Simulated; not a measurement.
**The substitutional impurity C_N in Si3N4 (P6_3/m) at charge +1**

Aim: the structure, spin and electronic states of C_N in Si3N4 (P6_3/m) with charge +1. The model is a cell of 126 host atoms with 1 N taken out and 1 C put in.

Calculated with an electronic-structure code; plane-wave PAW DFT, PBEsol; relaxation and single points of a defect supercell at fixed charge in a uniform background.

## (1) Starting point

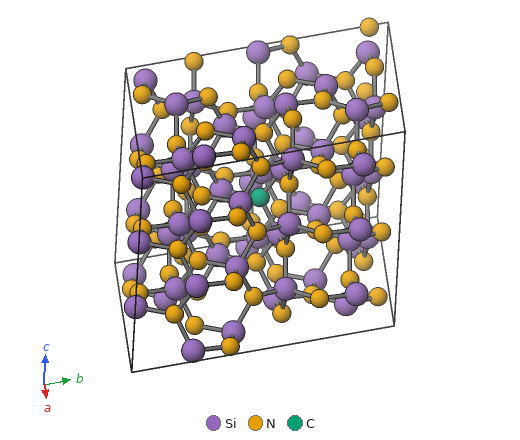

The starting structure, seen slightly off an axis (silicon purple, nitrogen orange, carbon teal). Bonds to atoms that aren't drawn are left out. Some periodic images of atoms are drawn too.

The cell holds 126 atoms: 54 Si, 71 N and 1 C. Cell: a = 13.206 Å, b = 13.206 Å, c = 8.731 Å, α = 90.0°, β = 90.0°, γ = 120.0°. It derives from Si3N4 (space group P6_3/m). Nearest the centre at fractional (0.576, 0.453, 0.583): C83 at 0.00 Å, Si101 at 1.74 Å, Si59 at 1.74 Å, Si56 at 1.74 Å, N62 at 2.78 Å, N123 at 2.82 Å, N81 at 2.82 Å, N116 at 2.82 Å. The cell carries charge +1.

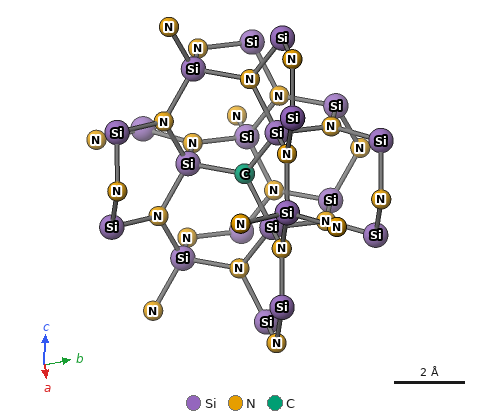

The atoms within 5 Å of the centre.

Known beforehand: the electronic dielectric constant, (4.29, 4.29, 4.37), and the static one, (8.29, 8.29, 8.25), from a response run on this crystal (DFPT, PBEsol) at that run's own cell.

The cell's shortest repeat is 8.7 Å.

## (2) Relaxation, PBEsol

Each atom starts 0.05 Å or so off its site in a random direction: a symmetric start keeps its symmetry, and would miss off-centre moves and Jahn–Teller distortions. Forces are taken at one point at (¼, ¼, ¼). The cell holds 1 electron fewer than the neutral one, with a uniform background that keeps it neutral on the whole.

Input file qp1.relax/input.yaml:

```yaml
crystal:
  lattice:
    - [11.43668588, 6.60297367, 0.0]
    - [-11.43668588, 6.60297367, 0.0]
    - [0.0, 0.0, 8.73076733]
  atoms:
    - { symbol: Si, position: [0.01950046, 0.80655545, 0.25] }
    - { symbol: Si, position: [0.3528338, 0.47322211, 0.25] }
    - { symbol: Si, position: [0.68616713, 0.13988878, 0.25] }
    - { symbol: Si, position: [0.21294502, 0.01950046, 0.08333333] }
    - { symbol: Si, position: [0.54627835, 0.68616713, 0.08333333] }
    - { symbol: Si, position: [0.87961168, 0.3528338, 0.08333333] }
    - { symbol: Si, position: [0.13988878, 0.45372165, 0.08333333] }
    - { symbol: Si, position: [0.47322211, 0.12038832, 0.08333333] }
    - { symbol: Si, position: [0.80655545, 0.78705498, 0.08333333] }
    - { symbol: Si, position: [0.19344455, 0.21294502, 0.25] }
    - { symbol: Si, position: [0.52677789, 0.87961168, 0.25] }
    - { symbol: Si, position: [0.86011122, 0.54627835, 0.25] }
    - { symbol: Si, position: [0.12038832, 0.6471662, 0.25] }
    - { symbol: Si, position: [0.45372165, 0.31383287, 0.25] }
    - { symbol: Si, position: [0.78705498, 0.98049954, 0.25] }
    - { symbol: Si, position: [0.31383287, 0.86011122, 0.08333333] }
    - { symbol: Si, position: [0.6471662, 0.52677789, 0.08333333] }
    - { symbol: Si, position: [0.98049954, 0.19344455, 0.08333333] }
    - { symbol: "N", position: [0.0, 0.66666667, 0.25] }
    - { symbol: "N", position: [0.33333333, 0.33333333, 0.25] }
    - { symbol: "N", position: [0.66666667, 0.0, 0.25] }
    - { symbol: "N", position: [0.0, 0.33333333, 0.08333333] }
    - { symbol: "N", position: [0.33333333, 0.0, 0.08333333] }
    - { symbol: "N", position: [0.66666667, 0.66666667, 0.08333333] }
    - { symbol: "N", position: [0.21345843, 0.45653274, 0.25] }
    - { symbol: "N", position: [0.54679176, 0.12319941, 0.25] }
    - { symbol: "N", position: [0.8801251, 0.78986608, 0.25] }
    - { symbol: "N", position: [0.09025902, 0.8801251, 0.08333333] }
    - { symbol: "N", position: [0.42359235, 0.54679176, 0.08333333] }
    - { symbol: "N", position: [0.75692569, 0.21345843, 0.08333333] }
    - { symbol: "N", position: [0.12319941, 0.57640765, 0.08333333] }
    - { symbol: "N", position: [0.45653274, 0.24307431, 0.08333333] }
    - { symbol: "N", position: [0.78986608, 0.90974098, 0.08333333] }
    - { symbol: "N", position: [0.21013392, 0.09025902, 0.25] }
    - { symbol: "N", position: [0.54346726, 0.75692569, 0.25] }
    - { symbol: "N", position: [0.87680059, 0.42359235, 0.25] }
    - { symbol: "N", position: [0.1198749, 0.21013392, 0.08333333] }
    - { symbol: "N", position: [0.45320824, 0.87680059, 0.08333333] }
    - { symbol: "N", position: [0.78654157, 0.54346726, 0.08333333] }
    - { symbol: "N", position: [0.24307431, 0.78654157, 0.25] }
    - { symbol: "N", position: [0.57640765, 0.45320824, 0.25] }
    - { symbol: "N", position: [0.90974098, 0.1198749, 0.25] }
    - { symbol: Si, position: [0.01950046, 0.80655545, 0.58333333] }
    - { symbol: Si, position: [0.3528338, 0.47322211, 0.58333333] }
    - { symbol: Si, position: [0.68616713, 0.13988878, 0.58333333] }
    - { symbol: Si, position: [0.21294502, 0.01950046, 0.41666667] }
    - { symbol: Si, position: [0.54627835, 0.68616713, 0.41666667] }
    - { symbol: Si, position: [0.87961168, 0.3528338, 0.41666667] }
    - { symbol: Si, position: [0.13988878, 0.45372165, 0.41666667] }
    - { symbol: Si, position: [0.47322211, 0.12038832, 0.41666667] }
    - { symbol: Si, position: [0.80655545, 0.78705498, 0.41666667] }
    - { symbol: Si, position: [0.19344455, 0.21294502, 0.58333333] }
    - { symbol: Si, position: [0.52677789, 0.87961168, 0.58333333] }
    - { symbol: Si, position: [0.86011122, 0.54627835, 0.58333333] }
    - { symbol: Si, position: [0.12038832, 0.6471662, 0.58333333] }
    - { symbol: Si, position: [0.45372165, 0.31383287, 0.58333333] }
    - { symbol: Si, position: [0.78705498, 0.98049954, 0.58333333] }
    - { symbol: Si, position: [0.31383287, 0.86011122, 0.41666667] }
    - { symbol: Si, position: [0.6471662, 0.52677789, 0.41666667] }
    - { symbol: Si, position: [0.98049954, 0.19344455, 0.41666667] }
    - { symbol: "N", position: [0.0, 0.66666667, 0.58333333] }
    - { symbol: "N", position: [0.33333333, 0.33333333, 0.58333333] }
    - { symbol: "N", position: [0.66666667, 0.0, 0.58333333] }
    - { symbol: "N", position: [0.0, 0.33333333, 0.41666667] }
    - { symbol: "N", position: [0.33333333, 0.0, 0.41666667] }
    - { symbol: "N", position: [0.66666667, 0.66666667, 0.41666667] }
    - { symbol: "N", position: [0.21345843, 0.45653274, 0.58333333] }
    - { symbol: "N", position: [0.54679176, 0.12319941, 0.58333333] }
    - { symbol: "N", position: [0.8801251, 0.78986608, 0.58333333] }
    - { symbol: "N", position: [0.09025902, 0.8801251, 0.41666667] }
    - { symbol: "N", position: [0.42359235, 0.54679176, 0.41666667] }
    - { symbol: "N", position: [0.75692569, 0.21345843, 0.41666667] }
    - { symbol: "N", position: [0.12319941, 0.57640765, 0.41666667] }
    - { symbol: "N", position: [0.45653274, 0.24307431, 0.41666667] }
    - { symbol: "N", position: [0.78986608, 0.90974098, 0.41666667] }
    - { symbol: "N", position: [0.21013392, 0.09025902, 0.58333333] }
    - { symbol: "N", position: [0.54346726, 0.75692569, 0.58333333] }
    - { symbol: "N", position: [0.87680059, 0.42359235, 0.58333333] }
    - { symbol: "N", position: [0.1198749, 0.21013392, 0.41666667] }
    - { symbol: "N", position: [0.45320824, 0.87680059, 0.41666667] }
    - { symbol: "N", position: [0.78654157, 0.54346726, 0.41666667] }
    - { symbol: "N", position: [0.24307431, 0.78654157, 0.58333333] }
    - { symbol: C, position: [0.57640765, 0.45320824, 0.58333333] }
    - { symbol: "N", position: [0.90974098, 0.1198749, 0.58333333] }
    - { symbol: Si, position: [0.01950046, 0.80655545, 0.91666667] }
    - { symbol: Si, position: [0.3528338, 0.47322211, 0.91666667] }
    - { symbol: Si, position: [0.68616713, 0.13988878, 0.91666667] }
    - { symbol: Si, position: [0.21294502, 0.01950046, 0.75] }
    - { symbol: Si, position: [0.54627835, 0.68616713, 0.75] }
    - { symbol: Si, position: [0.87961168, 0.3528338, 0.75] }
    - { symbol: Si, position: [0.13988878, 0.45372165, 0.75] }
    - { symbol: Si, position: [0.47322211, 0.12038832, 0.75] }
    - { symbol: Si, position: [0.80655545, 0.78705498, 0.75] }
    - { symbol: Si, position: [0.19344455, 0.21294502, 0.91666667] }
    - { symbol: Si, position: [0.52677789, 0.87961168, 0.91666667] }
    - { symbol: Si, position: [0.86011122, 0.54627835, 0.91666667] }
    - { symbol: Si, position: [0.12038832, 0.6471662, 0.91666667] }
    - { symbol: Si, position: [0.45372165, 0.31383287, 0.91666667] }
    - { symbol: Si, position: [0.78705498, 0.98049954, 0.91666667] }
    - { symbol: Si, position: [0.31383287, 0.86011122, 0.75] }
    - { symbol: Si, position: [0.6471662, 0.52677789, 0.75] }
    - { symbol: Si, position: [0.98049954, 0.19344455, 0.75] }
    - { symbol: "N", position: [0.0, 0.66666667, 0.91666667] }
    - { symbol: "N", position: [0.33333333, 0.33333333, 0.91666667] }
    - { symbol: "N", position: [0.66666667, 0.0, 0.91666667] }
    - { symbol: "N", position: [0.0, 0.33333333, 0.75] }
    - { symbol: "N", position: [0.33333333, 0.0, 0.75] }
    - { symbol: "N", position: [0.66666667, 0.66666667, 0.75] }
    - { symbol: "N", position: [0.21345843, 0.45653274, 0.91666667] }
    - { symbol: "N", position: [0.54679176, 0.12319941, 0.91666667] }
    - { symbol: "N", position: [0.8801251, 0.78986608, 0.91666667] }
    - { symbol: "N", position: [0.09025902, 0.8801251, 0.75] }
    - { symbol: "N", position: [0.42359235, 0.54679176, 0.75] }
    - { symbol: "N", position: [0.75692569, 0.21345843, 0.75] }
    - { symbol: "N", position: [0.12319941, 0.57640765, 0.75] }
    - { symbol: "N", position: [0.45653274, 0.24307431, 0.75] }
    - { symbol: "N", position: [0.78986608, 0.90974098, 0.75] }
    - { symbol: "N", position: [0.21013392, 0.09025902, 0.91666667] }
    - { symbol: "N", position: [0.54346726, 0.75692569, 0.91666667] }
    - { symbol: "N", position: [0.87680059, 0.42359235, 0.91666667] }
    - { symbol: "N", position: [0.1198749, 0.21013392, 0.75] }
    - { symbol: "N", position: [0.45320824, 0.87680059, 0.75] }
    - { symbol: "N", position: [0.78654157, 0.54346726, 0.75] }
    - { symbol: "N", position: [0.24307431, 0.78654157, 0.91666667] }
    - { symbol: "N", position: [0.57640765, 0.45320824, 0.91666667] }
    - { symbol: "N", position: [0.90974098, 0.1198749, 0.91666667] }
  host:
    repeats: [1, 1, 3]
    atoms:
      - { symbol: Si, position: [0.01950046, 0.80655545, 0.75] }
      - { symbol: Si, position: [0.3528338, 0.47322211, 0.75] }
      # ... 40 more atoms of the perfect host
total_charge: 1
basis:
  ecutwfc: 420
  xc_grid: 2
hamiltonian:
  xc: pbesol
  pseudopotentials: { kind: paw, paw: { folder: soft_1 }, xc_functional: pbe }
kpoints:
  mp_grid: { grid: [1, 1, 1], shift: [0.25, 0.25, 0.25] }
scf:
  occupations: { method: fixed }
  max_iter: 60
output:
  forces: true
  charged_corrections:
    epsilon: [4.29, 4.29, 4.37]
    static_epsilon: [8.29, 8.29, 8.25]
    defect_position: [0.576408, 0.453208, 0.583333]
relax:
  f_tol: 0.02
  max_steps: 80
  random_displacement: { amplitude: 0.05, seed: 4630 }
checkpoint:
  write: "../qp1.relax.run"
  compress: false
  write_wavefunctions: true
  write_every: 100000
```

Command:

```
dft run input.yaml --threads 8 --pin off --max-ram 22609MiB --backend cpu --events-out ev --progress --plain --runs-dir out
```

Numbers of over 12 decimals in the logs are rounded to 6 here.

The program printed:

```text
[... repeated set-up lines and file paths are left out, and long positions are rounded to six places ...]
Engine: dft, aarch64-unknown-linux-gnu
Pseudopotentials: kind: paw
Pseudopotential: Si, paw, valence charge 4, recommended cutoff 420 eV (normal), soft_1/Si.paw
Pseudopotential: N, paw, valence charge 5, recommended cutoff 420 eV (normal), soft_1/N.paw
Pseudopotential: C, paw, valence charge 4, recommended cutoff 420 eV (normal), soft_1/C.paw
Functional definition: PBEsol
  exchange = pbesol_x
  correlation = pbesol_c
Crystal: 126 atoms, lattice volume = 1318.628 Å³
Basis set: ecut = 420 eV, 25805 PW (Γ), exchange–correlation on 180×180×120 points (8 copies of the dense FFT grid, shifted against one another)
Bands: 413, of which v1, the nominal top of the filled ones, is band 287 counted from 1 (286 counted from 0)
Symmetry: 1 space group operations
k-points: 1
Non-local potential: Si, projectors of the file, l = 0: 2, l = 1: 2, l = 2: 1
Non-local potential: N, projectors of the file, l = 0: 2, l = 1: 2, l = 2: 1
Non-local potential: C, projectors of the file, l = 0: 2, l = 1: 2, l = 2: 1
PAW form: soft (Blöchl's): semilocal exchange-correlation on the pseudo side does not see the compensation charge
PAW frozen core: Si, regenerated for the run's functional, and the local potential with it (the file was generated under x = pbe(κ = 0.804, μ = 0.219515), c = pbe(β = 0.066725))
PAW frozen core: N, regenerated for the run's functional, and the local potential with it (the file was generated under x = pbe(κ = 0.804, μ = 0.219515), c = pbe(β = 0.066725))
PAW frozen core: C, regenerated for the run's functional, and the local potential with it (the file was generated under x = pbe(κ = 0.804, μ = 0.219515), c = pbe(β = 0.066725))
PAW one-centre angular grid: Si, 110 points (default); XC on 64 Gauss nodes
PAW one-centre angular grid: N, 110 points (default); XC on 64 Gauss nodes
PAW one-centre angular grid: C, 110 points (default); XC on 64 Gauss nodes
Initial density: superposition of atomic densities (chi_scale 0.1, normalization cell, long waves kept (reshape's long-wave potential 0.17 eV rms))
Initial wavefunctions: pseudopotential atomic-orbital guess
Functional: x = pbesol(κ = 0.804, μ = 0.123457), c = pbesol(β = 0.046)
SCF iter   1: F=—  HF=-60930.499570 eV  |F-HF|=—  |Δ(HF+E_count)|=         —  Δρ=1.49e-1  dr2=3.17e2  ethr=3.10e-3  ⟨swp⟩=6.0  Hψ=1639  notcnv=0  defer=123
preconditioner: auto → Resta (q_TF=auto, 2.375 Å⁻¹)  ε∞=3.6  [insulator: Δε(μ)=0.052 eV  Ē_g=15.332 eV  n_scr=282 (ndim 8)  ℏωp=24.5 eV  f_vac=0.010  ε∞_Penn≈3.6]
SCF iter   2: F=—  HF=-60836.467069 eV  |F-HF|=—  |Δ(HF+E_count)|=    9.40e1  Δρ=5.08e-2  dr2=2.44e1  ethr=3.10e-3  ⟨swp⟩=4.0  Hψ=935  notcnv=0  defer=122
SCF iter   3: F=—  HF=-60833.235348 eV  |F-HF|=—  |Δ(HF+E_count)|=    3.23e0  Δρ=2.96e-2  dr2=1.44e1  ethr=3.10e-3  ⟨swp⟩=3.0  Hψ=644  notcnv=0  defer=122
SCF iter   4: F=—  HF=-60832.407571 eV  |F-HF|=—  |Δ(HF+E_count)|=   8.28e-1  Δρ=1.77e-2  dr2=7.27e0  ethr=2.51e-3  ⟨swp⟩=3.0  Hψ=936  notcnv=0  defer=124
SCF iter   5: F=—  HF=-60831.693275 eV  |F-HF|=—  |Δ(HF+E_count)|=   7.14e-1  Δρ=1.01e-2  dr2=2.91e0  ethr=1.27e-3  ⟨swp⟩=2.0  Hψ=508  notcnv=0  defer=124
SCF iter   6: F=—  HF=-60831.374538 eV  |F-HF|=—  |Δ(HF+E_count)|=   3.19e-1  Δρ=3.11e-3  dr2=3.07e-1  ethr=5.07e-4  ⟨swp⟩=4.0  Hψ=511  notcnv=0  defer=124
SCF iter   7: F=—  HF=-60831.393291 eV  |F-HF|=—  |Δ(HF+E_count)|=   1.88e-2  Δρ=3.97e-3  dr2=5.12e-1  ethr=5.34e-5  ⟨swp⟩=5.0  Hψ=548  notcnv=0  defer=124
SCF iter   8: F=—  HF=-60831.362712 eV  |F-HF|=—  |Δ(HF+E_count)|=   3.06e-2  Δρ=1.38e-3  dr2=5.25e-2  ethr=5.34e-5  ⟨swp⟩=4.0  Hψ=295  notcnv=0  defer=124
SCF iter   9: F=—  HF=-60831.360973 eV  |F-HF|=—  |Δ(HF+E_count)|=   1.74e-3  Δρ=1.69e-3  dr2=1.11e-1  ethr=9.15e-6  ⟨swp⟩=5.0  Hψ=525  notcnv=0  defer=124
[...]
relax step   4: F+E_penalty+E_count = -60836.73746336 eV  Δ(F+E_penalty+E_count) = -2.160e-2 eV  max|allowed force component| = 1.669e-1 eV/Å  Δτ_max = 0.0283 Å  (7 SCF iters, dr2 threshold 2.10e-6 eV, accepted)
[...]
relax step   6: F+E_penalty+E_count = -60836.74222624 eV  Δ(F+E_penalty+E_count) = -8.253e-4 eV  max|allowed force component| = 1.789e-2 eV/Å  Δτ_max = 0.0047 Å  (7 SCF iters, accepted)
NSCF: frozen V_eff on 1 k-points
[...]
SCF converged after 7 iterations
Free energy (F): -60836.742226 eV
Harris-Foulkes:  -60836.742226 eV  (|F-HF|=1.24e-8)
Internal energy: -60836.742226 eV  (E = F + TS)
E sigma→0 (E₀):  -60836.742226 eV
Fermi energy:    7.875159 eV
--- Per-component energies (eV) ---
  E_band       = 475.626259
  E_kinetic    = 11890.987158
  E_local      = -18171.937123  (includes V_loc(G=0)·N_el)
  E_nonlocal   = 3660.990679
  E_hartree    = 6390.158017
  E_xc         = -7351.416481
  E_vxc        = -8100.894258  (∫ρ·V_xc dr)
  E_paw        = -35766.445651  (= ΣΔE_a)
  E_vpaw       = -1583.895511  (= ΣTr[D̂ρ^β])
  E_aug_tail   = 0.063662  (compensation charges beyond the density's cutoff)
  E_ewald      = -21492.862882
  E_core_change = 3.720394  (= ΣΔE_core)
  E_smearing   = -0.000000  (= −TS)
  E_closure    = -0.000000  (closes the sum)
  E_deformation_potential = 16.287727  (in the stress; not in F)
  Σ components = -60836.742226   (vs F -60836.742226, Δ=0.00e0)
--- Forces (eV/Å), atoms counted from 1 ---
  atom   1  Si     0.00278899     0.00212487     0.00033793
  atom   2  Si     0.00123476    -0.00227058     0.00740103
  [... 53 atoms left out ...]
  atom  56  Si    -0.01789426    -0.00504529    -0.00141823
  [... 2 atoms left out ...]
  atom  59  Si     0.00059075    -0.00294743     0.00230354
  [... 2 atoms left out ...]
  atom  62  N      0.00946708     0.00291651    -0.00159953
  [... 11 atoms left out ...]
  atom  74  N      0.00414503     0.00076651    -0.00359542
  [... 6 atoms left out ...]
  atom  81  N      0.00321944     0.00202181     0.00344336
  [... 1 atom left out ...]
  atom  83  C      0.00047136    -0.00213427     0.00030509
  [... 17 atoms left out ...]
  atom 101  Si    -0.00057411    -0.00064136    -0.00160592
  [... 6 atoms left out ...]
  atom 108  N     -0.00077224    -0.00457829    -0.00036191
  [... 7 atoms left out ...]
  atom 116  N      0.00520952     0.00011157     0.00502034
  [... 6 atoms left out ...]
  atom 123  N      0.00316343     0.00266845    -0.00592818
  [... 3 atoms left out ...]
  max |Σ_I F_I| component: 2.43e-5 eV/Å
--- Charged-cell corrections in eV (Makov–Payne, q = +1.000 e, ε = [8.290, 8.290, 8.250]) ---
  F (periodic)     = -60836.742226  (uncorrected; the corrections below are reported, never added to it)
  E_corr1          = +0.218289  (monopole, q²α_M/2ε̄L, of the cell on which ε is isotropic)
  F Makov-Payne    = -60836.523937  (F + E_corr1; no measured alignment; for a localised charge, not one spread in a band: unchecked)
  no potential alignment in this run, which stands beside a crystal: run the host's input off dft write-host-input, and read the two finished runs by dft place-levels (neither reads a slab, a wire or a sheet, whose cell leaves a vacuum)
--- Band table (eV) ---
  k-point 0: bands = ["-9.8296", "-9.6706", "-9.6409", "-9.2021", [... 405 left out ...] "17.1360", "17.1719", "17.1892", "17.2097"]
--- Relaxed structure (6 steps of the walk, 6 accepted, 0 SCFs on fresh bases) ---
  F+E_penalty+E_count = -60836.74222624 eV   max|allowed force component| = 1.789e-2 eV/Å
  atoms:
    - { symbol: Si, position: [0.020044, 0.806819, 0.249796] }
    - { symbol: Si, position: [0.353150, 0.472280, 0.249350] }
    [... 53 atoms left out ...]
    - { symbol: Si, position: [0.444696, 0.307685, 0.583344] }
    [... 2 atoms left out ...]
    - { symbol: Si, position: [0.649484, 0.530076, 0.409841] }
    [... 2 atoms left out ...]
    - { symbol: N, position: [0.327550, 0.330342, 0.583363] }
    [... 11 atoms left out ...]
    - { symbol: N, position: [0.455450, 0.241612, 0.416199] }
    [... 6 atoms left out ...]
    - { symbol: N, position: [0.787459, 0.543914, 0.415781] }
    [... 1 atom left out ...]
    - { symbol: C, position: [0.572950, 0.454799, 0.583276] }
    [... 17 atoms left out ...]
    - { symbol: Si, position: [0.649363, 0.530008, 0.756732] }
    [... 6 atoms left out ...]
    - { symbol: N, position: [0.667797, 0.669162, 0.754506] }
    [... 7 atoms left out ...]
    - { symbol: N, position: [0.455399, 0.241566, 0.750420] }
    [... 6 atoms left out ...]
    - { symbol: N, position: [0.787428, 0.543987, 0.750827] }
    [... 3 atoms left out ...]
```

It took 1.9 min on 8 threads of Arm Neoverse V2, shared host; peak memory 3.1 GiB.

(Part 1 of 2 ends here.)

[Logs are printed without paths, hosts, clocks, repeated set-up lines and the standing remarks that a program may print on its own settings, such as how far it seeks lower states.]

[Hosts, paths, dates, database ids (printed as entryN), source tags and the programs' standing remarks are cut or masked in the printed files.]

[A defect's name tells the site on which it was built; relaxed atoms can leave that site.]

[For some hosts the program warned that the k-mesh of the response run may be too coarse for force constants and the static dielectric constant; such warnings are not shown here.]
